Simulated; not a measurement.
**NH$_{3}$: geometry relaxation**

- system: NH$_{3}$
- method: RKS PBE0-D4/def2-TZVP

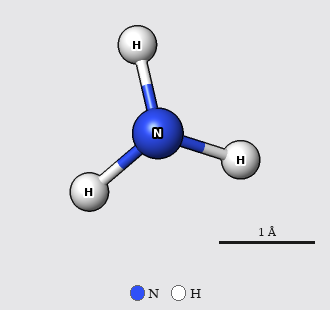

*The starting structure (ball-and-stick view, seen on its broad side).*

Bond lengths as drawn: H–N 1.01 Å.

Input
```yaml
crystal:
  periodic: [false, false, false]
  atoms:
    - {symbol: N, position_ang: [0.064320, -0.008357, -2.239115]}
    - {symbol: H, position_ang: [-0.412443, 0.854325, -2.471747]}
    - {symbol: H, position_ang: [0.891611, -0.057444, -2.821210]}
    - {symbol: H, position_ang: [-0.542414, -0.769339, -2.518967]}
basis:
  gaussian: {orbitals: def2-TZVP}
hamiltonian: {xc: pbe0, dispersion: d4}
relax: {f_tol: 0.005, max_steps: 200}
```

Machine: 4 threads of Arm Neoverse V1, 23 GiB of memory available, shared host.

Run as:
```bash
dft run in.yaml --threads 4 --pin off --events-out ev --progress --plain --max-ram 9574MiB
```

What the program printed
```
Functional definition: PBE0
  name "PBE0"
  cite "Adamo & Barone, J. Chem. Phys. 110, 6158 (1999) doi:10.1063/1.478522"
  cite "Perdew, Burke & Ernzerhof, Phys. Rev. Lett. 77, 3865 (1996) doi:10.1103/PhysRevLett.77.3865"
  parent pbe
  parameter a = 0.25
  parameter kappa = 0.804
  parameter beta = 0.06672455060314922
  exchange = (1 - a)*pbe_x(kappa = kappa, mu = beta*pi^2/3) + a*exact_x
  correlation = pbe_c(beta = beta)
287 factors; their error is unknown
mean field evaluation 1: about -1532.4624 eV, gradient 5.4e1 eV
mean field evaluation 2: about -1528.0181 eV, gradient 6.8e1 eV
mean field evaluation 4: about -1537.8009 eV, gradient 1.4e-1 eV
mean field evaluation 8: about -1537.7992 eV, gradient 2.2e-1 eV
mean field -1537.79930509 eV, -56.5130821041 hartree, gradient 1.5e-5 eV, S^2 0.000000; 0 other end points of the search recorded, 0 dependent functions left out
the calculation of the forces begins
reference -1537.79932137 eV, -56.5130827025 hartree; 5, 5 occupied and 44, 44 virtual orbitals, 287 factors
relax step   1: F+E_penalty+E_count = -1537.80842097 eV  Δ(F+E_penalty+E_count) = +0.000e0 eV  max|allowed force component| = 1.063e-2 eV/Å  Δτ_max = 0.0000 Å  (21 SCF iters, accepted)
these checks for a lower state are left out or cut short: starts, cluster_reference, orbital_swaps, neighbouring_geometries, increment
287 factors; their error is unknown
mean field evaluation 16: about -1537.8010 eV, gradient 4.8e-5 eV
mean field -1537.79931106 eV, -56.5130823238 hartree, gradient 8.6e-6 eV, S^2 0.000000; 0 other end points of the search recorded, 0 dependent functions left out
the calculation of the forces begins
reference -1537.79932735 eV, -56.5130829221 hartree; 5, 5 occupied and 44, 44 virtual orbitals, 287 factors
relax step   2: F+E_penalty+E_count = -1537.80842645 eV  Δ(F+E_penalty+E_count) = -5.472e-6 eV  max|allowed force component| = 2.498e-3 eV/Å  Δτ_max = 0.0003 Å  (26 SCF iters, accepted)
287 factors; their error is unknown
mean field evaluation 32: about -1537.8010 eV, gradient 1.4e-1 eV
mean field -1537.79931106 eV, -56.5130823238 hartree, gradient 8.6e-6 eV, S^2 0.000000; 1 other end points of the search recorded, 0 dependent functions left out
the calculation of the forces begins
reference -1537.79932735 eV, -56.5130829221 hartree; 5, 5 occupied and 44, 44 virtual orbitals, 287 factors
Total energy: -1537.80844273 eV, -56.5134179062 hartree
Atom 0 at     0.064428    -0.008337    -2.238917 Å, force     0.002498     0.001000     0.001919 eV/Å
Atom 1 at    -0.412425     0.854017    -2.471840 Å, force    -0.000572    -0.001924    -0.000742 eV/Å
Atom 2 at     0.891371    -0.057466    -2.821213 Å, force    -0.001710    -0.000420     0.000085 eV/Å
Atom 3 at    -0.542300    -0.769029    -2.519069 Å, force    -0.000216     0.001344    -0.001262 eV/Å
Dipole moment:    -0.080327     0.016420    -0.342704 e Å
```

Trajectory as extended XYZ (Å, eV, eV/Å), 2 frames, from step=1 to step=2
```
4
Properties=species:S:1:pos:R:3:forces:R:3 step=1 energy=-1537.80842
N     0.0643   -0.0084   -2.2391    0.0036   0.0028  -0.0023
H    -0.4124    0.8543   -2.4717    0.0022  -0.0106  -0.0003
H     0.8916   -0.0574   -2.8212   -0.0094  -0.0005   0.0038
H    -0.5424   -0.7693   -2.5190    0.0037   0.0083  -0.0012
4
Properties=species:S:1:pos:R:3:forces:R:3 step=2 energy=-1537.80843
N     0.0644   -0.0083   -2.2389    0.0025   0.0010   0.0019
H    -0.4124    0.8540   -2.4718   -0.0006  -0.0019  -0.0007
H     0.8914   -0.0575   -2.8212   -0.0017  -0.0004   0.0001
H    -0.5423   -0.7690   -2.5191   -0.0002   0.0013  -0.0013
```

Key numbers

| quantity | value |
| --- | --- |
| outcome | converged |
| total energy | −1537.8084 eV |
| mean-field energy | −1537.7993 eV |
| dispersion energy | −0.0091 eV |
| SCF solution under orbital rotations | stable |
| largest force (length of the vector) at the end | 0.003 eV/Å |
| dipole moment | 1.69 D |
| wall time | 0.55 s (CPU time 1.5 s) |
| peak memory | 0.49 GiB |
